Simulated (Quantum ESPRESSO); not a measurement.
# Bands by layer and vacuum level of the (110) face of CsCl-type AlCo (8-atom slab), part 2 of 5

Aim: the bands that angle-resolved photoemission would see on the (110) face of CsCl-type AlCo (8-atom slab), and the vacuum level.

Quantum ESPRESSO 7.5; DFT, PBEsol, plane waves, ultrasoft GBRV pseudopotentials, scalar-relativistic.

So far: The starting structure; Relaxation.

**3. Self-consistent run**

The self-consistent run comes first.

scf.in

```
&control
  calculation = 'scf'
  prefix = 'pes'
  outdir = './tmp'
  pseudo_dir = './pp'
  tprnfor = .true.
/
&system
  ibrav = 0
  nat = 8
  ntyp = 2
  ecutwfc = 40.0
  ecutrho = 200.0
  occupations = 'smearing'
  nbnd = 50
  smearing = 'fd'
  degauss = 0.00367
  nspin = 2
  starting_magnetization(2) = 0.118
/
&electrons
  conv_thr = 4.8e-08
  mixing_beta = 0.3
  electron_maxstep = 120
  mixing_mode = 'local-TF'
/
ATOMIC_SPECIES
Al 26.9815 al_pbesol_v1.uspp.F.UPF
Co 58.9332 co_pbesol_v1.2.uspp.F.UPF
CELL_PARAMETERS angstrom
 2.819403250 0.000000000 0.000000000
 0.000000000 3.987239550 0.000000000
 0.000000000 0.000000000 21.980857160
ATOMIC_POSITIONS crystal
Al 1.000000000 0.000000000 0.641011410
Co 0.500000000 0.500000000 0.632334250
Al 1.000000000 0.500000000 0.545348980
Co 0.500000000 0.000000000 0.545348980
Al 1.000000000 0.000000000 0.454651020
Co 0.500000000 0.500000000 0.454651020
Al 1.000000000 0.500000000 0.358988590
Co 0.500000000 0.000000000 0.367665750
K_POINTS automatic
14 10 1 0 0 0
```

Started as:

```
OMP_NUM_THREADS=1 mpirun -n 4 pw.x -nk 4 -in scf.in > scf.out
```

The program printed:

```text
[banner, memory and clock lines left out]
Program PWSCF v.7.5 starts

          URL

     Message from routine setup:
     using ibrav=0 with symmetry is DISCOURAGED, use correct ibrav instead

     G-vector sticks info

     bravais-lattice index     =            0
     lattice parameter (alat)  =       5.3279  a.u.
     unit-cell volume          =    1667.5188 (a.u.)^3
     number of atoms/cell      =            8
     number of atomic types    =            2
     number of electrons       =        80.00
     number of Kohn-Sham states=           50
     kinetic-energy cutoff     =      40.0000  Ry
     charge density cutoff     =     200.0000  Ry
     scf convergence threshold =      4.8E-08
     mixing beta               =       0.3000
     number of iterations used =            8  local-TF  mixing
     Exchange-correlation= SLA  PW   PSX  PSC
                           (   1   4  10   8   0   0   0)

     celldm(1)=   5.327900  celldm(2)=   0.000000  celldm(3)=   0.000000
     celldm(4)=   0.000000  celldm(5)=   0.000000  celldm(6)=   0.000000

     crystal axes: (cart. coord. in units of alat)
               a(1) = (   1.000000   0.000000   0.000000 )
               a(2) = (   0.000000   1.414214   0.000000 )
               a(3) = (   0.000000   0.000000   7.796280 )

     reciprocal axes: (cart. coord. in units 2 pi/alat)
               b(1) = (  1.000000  0.000000  0.000000 )
               b(2) = (  0.000000  0.707107  0.000000 )
               b(3) = (  0.000000  0.000000  0.128266 )

     PseudoPot. # 1 for Al read from file:
     ./pp/al_pbesol_v1.uspp.F.UPF
     Pseudo is Ultrasoft + core correction, Zval =  3.0
     Generated by new atomic code, or converted to UPF format
     Using radial grid of  893 points,  3 beta functions with:
                l(1) =   0
                l(2) =   1
                l(3) =   2
     Q(r) pseudized with  8 coefficients,  rinner =    0.900   0.900   0.900
                                                       0.900   0.900

     PseudoPot. # 2 for Co read from file:
     ./pp/co_pbesol_v1.2.uspp.F.UPF
     Pseudo is Ultrasoft + core correction, Zval = 17.0
     Generated by new atomic code, or converted to UPF format
     Using radial grid of  863 points,  6 beta functions with:
                l(1) =   0
                l(2) =   0
                l(3) =   1
                l(4) =   1
                l(5) =   2
                l(6) =   2
     Q(r) pseudized with  8 coefficients,  rinner =    1.200   1.200   1.200
                                                       1.200   1.200

     atomic species   valence    mass     pseudopotential
     Al                3.00    26.98150     Al( 1.00)
     Co               17.00    58.93320     Co( 1.00)

     Starting magnetic structure
     atomic species   magnetization
     Al              0.000
     Co              0.118

      8 Sym. Ops., with inversion, found ( 4 have fractional translation)

   Cartesian axes

     site n.     atom                  positions (alat units)
         1        Al     tau(   1) = (   1.0000000   0.0000000   4.9975044  )
         2        Co     tau(   2) = (   0.5000000   0.7071070   4.9298549  )
         3        Al     tau(   3) = (   1.0000000   0.7071070   4.2516933  )
         4        Co     tau(   4) = (   0.5000000   0.0000000   4.2516933  )
         5        Al     tau(   5) = (   1.0000000   0.0000000   3.5445867  )
         6        Co     tau(   6) = (   0.5000000   0.7071070   3.5445867  )
         7        Al     tau(   7) = (   1.0000000   0.7071070   2.7987756  )
         8        Co     tau(   8) = (   0.5000000   0.0000000   2.8664251  )

     number of k points=    48  Fermi-Dirac smearing, width (Ry)=  0.0037
                       cart. coord. in units 2pi/alat
        k(    1) = (   0.0000000   0.0000000   0.0000000), wk =   0.0071429
        k(    2) = (   0.0000000   0.0707107   0.0000000), wk =   0.0142857
        k(    3) = (   0.0000000   0.1414213   0.0000000), wk =   0.0142857
        k(    4) = (   0.0000000   0.2121320   0.0000000), wk =   0.0142857
        k(    5) = (   0.0000000   0.2828426   0.0000000), wk =   0.0142857
        k(    6) = (   0.0000000  -0.3535533   0.0000000), wk =   0.0071429
        k(    7) = (   0.0714286   0.0000000   0.0000000), wk =   0.0142857
        k(    8) = (   0.0714286   0.0707107   0.0000000), wk =   0.0285714
        k(    9) = (   0.0714286   0.1414213   0.0000000), wk =   0.0285714
        k(   10) = (   0.0714286   0.2121320   0.0000000), wk =   0.0285714
        k(   11) = (   0.0714286   0.2828426   0.0000000), wk =   0.0285714
        k(   12) = (   0.0714286  -0.3535533   0.0000000), wk =   0.0142857
        k(   13) = (   0.1428571   0.0000000   0.0000000), wk =   0.0142857
        k(   14) = (   0.1428571   0.0707107   0.0000000), wk =   0.0285714
        k(   15) = (   0.1428571   0.1414213   0.0000000), wk =   0.0285714
        k(   16) = (   0.1428571   0.2121320   0.0000000), wk =   0.0285714
[...]
k(   41) = (   0.4285714   0.2828426   0.0000000), wk =   0.0285714
        k(   42) = (   0.4285714  -0.3535533   0.0000000), wk =   0.0142857
        k(   43) = (  -0.5000000   0.0000000   0.0000000), wk =   0.0071429
        k(   44) = (  -0.5000000   0.0707107   0.0000000), wk =   0.0142857
        k(   45) = (  -0.5000000   0.1414213   0.0000000), wk =   0.0142857
        k(   46) = (  -0.5000000   0.2121320   0.0000000), wk =   0.0142857
        k(   47) = (  -0.5000000   0.2828426   0.0000000), wk =   0.0142857
        k(   48) = (  -0.5000000  -0.3535533   0.0000000), wk =   0.0071429

     Dense  grid:    79421 G-vectors     FFT dimensions: (  24,  36, 192)

     Smooth grid:    57161 G-vectors     FFT dimensions: (  24,  32, 180)

     Check: negative core charge=   -0.000014
     Generating pointlists ...
     new r_m :   0.3476 (alat units)  1.8517 (a.u.) for type    1
     new r_m :   0.3476 (alat units)  1.8517 (a.u.) for type    2

     Initial potential from superposition of free atoms

     starting charge      75.9906, renormalised to      80.0000

     negative rho (up, down):  9.397E-05 9.026E-05
     Starting wfcs are   68 randomized atomic wfcs

     per-process dynamical memory:   212.2 Mb

     Self-consistent Calculation

     iteration #  1     ecut=    40.00 Ry     beta= 0.30
     Davidson diagonalization with overlap
     ethr =  1.00E-02,  avg # of iterations =  6.9

     negative rho (up, down):  1.054E-02 5.487E-03

     total energy              =   -1215.13864665 Ry
[...]
1.3163   1.3394   1.3683   1.6310   1.6944   1.7008   1.7209   1.7244
     1.8055   1.8155   3.3128   5.1430   5.5820   6.1878   6.2169   6.2899
     7.0319   7.1898

          k = 0.0000 0.0707 0.0000 (  7151 PWs)   bands (ev):

   -91.9762 -91.9727 -91.7299 -91.7299 -55.4558 -55.4399 -55.4312 -55.4159
   -55.4153 -55.4120 -55.2803 -55.2803 -55.1539 -55.1538 -55.1090 -55.1090
    -8.1670  -6.7117  -4.8049  -3.1478  -1.4435  -1.0734  -0.5715  -0.3969
    -0.1744  -0.1078   0.1255   0.5817   0.7101   0.8680   1.0334   1.0673
     1.3226   1.3262   1.3721   1.6456   1.6584   1.6749   1.7602   1.7643
     1.7734   1.8141   3.0842   4.5045   5.9101   6.3118   6.4326   6.4667
     7.0225   7.2764

          k = 0.0000 0.1414 0.0000 (  7163 PWs)   bands (ev):

   -91.9759 -91.9730 -91.7299 -91.7299 -55.4556 -55.4436 -55.4277 -55.4158
   -55.4156 -55.4123 -55.2803 -55.2803 -55.1540 -55.1539 -55.1089 -55.1089
    -7.8792  -6.4311  -4.5453  -3.3248  -2.0270  -1.7961  -0.8342  -0.3805
    -0.1055   0.0190   0.3076   0.4699   0.6646   0.8782   0.9869   1.0107
[...]
7.5107   7.5312

          k = 0.0000 0.2121 0.0000 (  7135 PWs)   bands (ev):

[...]
7.9361   8.1386

          k = 0.0000 0.2828 0.0000 (  7143 PWs)   bands (ev):

[...]
8.1528   8.6912

          k = 0.0000-0.3536 0.0000 (  7116 PWs)   bands (ev):

[...]
8.5534   8.5534

          k = 0.0714 0.0000 0.0000 (  7137 PWs)   bands (ev):

[...]
7.0822   7.2831

          k = 0.0714 0.0707 0.0000 (  7163 PWs)   bands (ev):

[...]
7.0910   7.3695

          k = 0.0714 0.1414 0.0000 (  7154 PWs)   bands (ev):

[...]
7.5800   7.6231

          k = 0.0714 0.2121 0.0000 (  7141 PWs)   bands (ev):

[...]
8.0240   8.2240

          k = 0.0714 0.2828 0.0000 (  7138 PWs)   bands (ev):

[...]
8.2116   8.7768

          k = 0.0714-0.3536 0.0000 (  7118 PWs)   bands (ev):

[...]
8.6450   8.6450

          k = 0.1429 0.0000 0.0000 (  7151 PWs)   bands (ev):

[...]
6.7845   7.0996

          k = 0.1429 0.0707 0.0000 (  7162 PWs)   bands (ev):

[...]
7.2110   7.3257

          k = 0.1429 0.1414 0.0000 (  7154 PWs)   bands (ev):

[...]
k = 0.1429 0.2121 0.0000 (  7154 PWs)   bands (ev):

[...]
k = 0.1429 0.2828 0.0000 (  7122 PWs)   bands (ev):

[...]
k = 0.1429-0.3536 0.0000 (  7114 PWs)   bands (ev):

[...]
k = 0.2143 0.0000 0.0000 (  7157 PWs)   bands (ev):

[...]
k = 0.2143-0.3536 0.0000 (  7088 PWs)   bands (ev):

[...]
k = 0.2857-0.3536 0.0000 (  7102 PWs)   bands (ev):

[...]
k = 0.3571-0.3536 0.0000 (  7088 PWs)   bands (ev):

[...]
k = 0.4286-0.3536 0.0000 (  7124 PWs)   bands (ev):

[...]
k =-0.5000 0.0000 0.0000 (  7134 PWs)   bands (ev):

[...]
k =-0.5000 0.0707 0.0000 (  7106 PWs)   bands (ev):

[...]
k =-0.5000 0.1414 0.0000 (  7092 PWs)   bands (ev):

[...]
k =-0.5000 0.2121 0.0000 (  7090 PWs)   bands (ev):

[...]
k =-0.5000 0.2828 0.0000 (  7098 PWs)   bands (ev):

[...]
k =-0.5000-0.3536 0.0000 (  7144 PWs)   bands (ev):

[...]
------ SPIN DOWN ----------

[...]
k = 0.0000-0.3536 0.0000 (  7116 PWs)   bands (ev):

[...]
k = 0.0714-0.3536 0.0000 (  7118 PWs)   bands (ev):

[...]
k = 0.1429-0.3536 0.0000 (  7114 PWs)   bands (ev):

[...]
k = 0.2143-0.3536 0.0000 (  7088 PWs)   bands (ev):

[...]
k = 0.2857-0.3536 0.0000 (  7102 PWs)   bands (ev):

[...]
k = 0.3571 0.1414 0.0000 (  7101 PWs)   bands (ev):

[...]
k = 0.3571 0.2121 0.0000 (  7103 PWs)   bands (ev):

[...]
k = 0.3571 0.2828 0.0000 (  7077 PWs)   bands (ev):

[...]
k = 0.3571-0.3536 0.0000 (  7088 PWs)   bands (ev):

[...]
k = 0.4286 0.0000 0.0000 (  7118 PWs)   bands (ev):

[...]
k = 0.4286 0.0707 0.0000 (  7105 PWs)   bands (ev):

[...]
k = 0.4286 0.1414 0.0000 (  7100 PWs)   bands (ev):

[...]
k = 0.4286 0.2121 0.0000 (  7091 PWs)   bands (ev):

[...]
k = 0.4286 0.2828 0.0000 (  7106 PWs)   bands (ev):

[...]
6.6486   6.8503

          k = 0.4286-0.3536 0.0000 (  7124 PWs)   bands (ev):

[...]
6.5997   6.5997

          k =-0.5000 0.0000 0.0000 (  7134 PWs)   bands (ev):

[...]
7.5678   8.3093

          k =-0.5000 0.0707 0.0000 (  7106 PWs)   bands (ev):

[...]
6.9190   7.9639

          k =-0.5000 0.1414 0.0000 (  7092 PWs)   bands (ev):

[...]
6.3238   7.5951

          k =-0.5000 0.2121 0.0000 (  7090 PWs)   bands (ev):

[...]
6.5521   7.0554

          k =-0.5000 0.2828 0.0000 (  7098 PWs)   bands (ev):

[...]
1.2051   1.2817   1.3474   1.4043   1.6089   1.7473   1.7799   2.2714
     2.3405   2.5308   2.7533   2.8212   5.1624   5.2434   5.2912   5.7901
     6.2754   7.0275

          k =-0.5000-0.3536 0.0000 (  7144 PWs)   bands (ev):

   -91.9705 -91.9705 -91.7279 -91.7279 -55.4615 -55.4615 -55.4473 -55.4473
   -55.4151 -55.4151 -55.3287 -55.3287 -55.1508 -55.1508 -55.1061 -55.1061
    -2.9845  -2.9845  -2.2719  -2.2719  -1.7334  -1.7334  -0.5622  -0.5622
    -0.2814  -0.2814   0.2690   0.2690   0.7207   0.7207   0.8999   0.8999
     1.3116   1.3116   1.3807   1.3807   1.3885   1.3885   1.9173   1.9173
     2.3857   2.3857   2.7659   2.7659   5.1420   5.1420   5.3384   5.3384
     6.9606   6.9606

     the Fermi energy is     2.1530 ev

!    total energy              =   -1219.84614454 Ry
     estimated scf accuracy    <       0.00000002 Ry
     smearing contrib. (-TS)   =      -0.00307640 Ry
     internal energy E=F+TS    =   -1219.84306813 Ry

     The total energy is F=E-TS. E is the sum of the following terms:
     one-electron contribution =   -6705.37018596 Ry
     hartree contribution      =    3361.15143729 Ry
     xc contribution           =    -146.76058020 Ry
     ewald contribution        =    2271.13626074 Ry

     total magnetization       =    -0.00 Bohr mag/cell
     absolute magnetization    =     0.00 Bohr mag/cell

     convergence has been achieved in  26 iterations

     negative rho (up, down):  1.111E-04 1.111E-04

     Forces acting on atoms (cartesian axes, Ry/au):

     atom    1 type  1   force =     0.00000000    0.00000000    0.00011834
     atom    2 type  2   force =     0.00000000    0.00000000    0.00103081
     atom    3 type  1   force =     0.00000000    0.00000000   -0.00316005
     atom    4 type  2   force =     0.00000000    0.00000000   -0.00215847
     atom    5 type  1   force =     0.00000000    0.00000000    0.00316005
     atom    6 type  2   force =     0.00000000    0.00000000    0.00215847
     atom    7 type  1   force =     0.00000000    0.00000000   -0.00011834
     atom    8 type  2   force =     0.00000000    0.00000000   -0.00103081

     Total force =     0.005607     Total SCF correction =     0.000349

     XML data file, charge density, pseudopotentials, collected wavefunctions

                                        0.00s GPU  (    2728 calls)
```

The job ended after 7.4 min (4 MPI ranks of Arm Neoverse V1, shared host).

Numbers from this step:

```yaml
free_energy: -16596.8523 eV
fermi_energy: 2.153 eV
site_moments: 0, -0.001, 0, 1.00e-4, 0, 1.00e-4, 0, -0.001 μB
```

**4. Planar potential and vacuum level**

pp.x writes the bare plus Hartree potential and average.x takes its planar mean, whose flat part in the vacuum is the vacuum level.

pp.in

```
&inputpp
  prefix = 'pes'
  outdir = './tmp'
  filplot = 'v.dat'
  plot_num = 11
/
```

average.in

```
1
v.dat
1.0
400
3
3.779
```

Started as:

```
OMP_NUM_THREADS=1 pp.x -in pp.in > pp.out
OMP_NUM_THREADS=1 average.x < average.in > average.out
```

The program printed:

```text
[banner, memory and clock lines left out]
Program POST-PROC v.7.5 starts

          URL

     ./tmp/pes.save/

     IMPORTANT: XC functional enforced from input :
     Exchange-correlation= PBESOL
                           (   1   4  10   8   0   0   0)
     Any further DFT definition will be discarded
     Please, verify this is what you really want

     G-vector sticks info

     Check: negative core charge=   -0.000014

     negative rho (up, down):  1.111E-04 1.111E-04

     Calling punch_plot, plot_num =  11
     Writing data to file  v.dat
     Message from routine chdens:
     namelist plot not found or invalid, exiting
```

The job ended after 2 s (1 MPI rank).

Numbers from this step:

```yaml
work_function_upper_face: 4.962 eV
work_function_lower_face: 4.962 eV
```

The planar mean, electrostatic potential oscillates, so the rows of the table below give means over windows of 2 Å about each position, cut where the curve ends. Its maxima inside the range that stand out by 2 % of the span (Å: eV): 9.0: -1.57, 11.0: -1.80, 13.0: -1.57. Its minima: 8.0: -20.4, 10.0: -21.0, 12.0: -21.0, 14.0: -20.4.

From the Fermi level. Planar mean, electrostatic potential against z; means over each step:

```
z (Å)  planar mean, electrostatic potential (eV)
    0                                       4.96
    2                                       4.96
    4                                       4.96
    6                                       4.04
    8                                      -9.95
   10                                      -10.4
   12                                      -10.3
   14                                      -9.93
   16                                       4.08
   18                                       4.96
   20                                       4.96
```

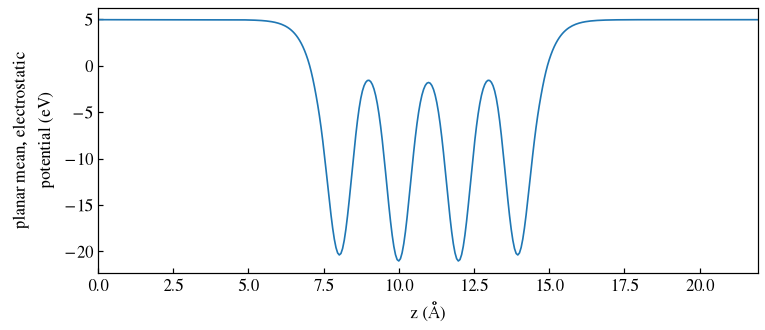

Planar mean, electrostatic potential against z.

(Part 2 of 5 ends here.)

[Logs are printed without paths, hosts, clocks, repeated set-up lines and the standing remarks that a program may print on its own settings, such as how far it seeks lower states.]

[Hosts, paths, dates, database ids (printed as entryN), source tags and the programs' standing remarks are cut or masked in the printed files.]

[Maps of the electrostatic potential energy from the unnamed code leave out the sawtooth potential of an applied field or a dipole correction, so their vacuum need not be flat; work functions include it.]
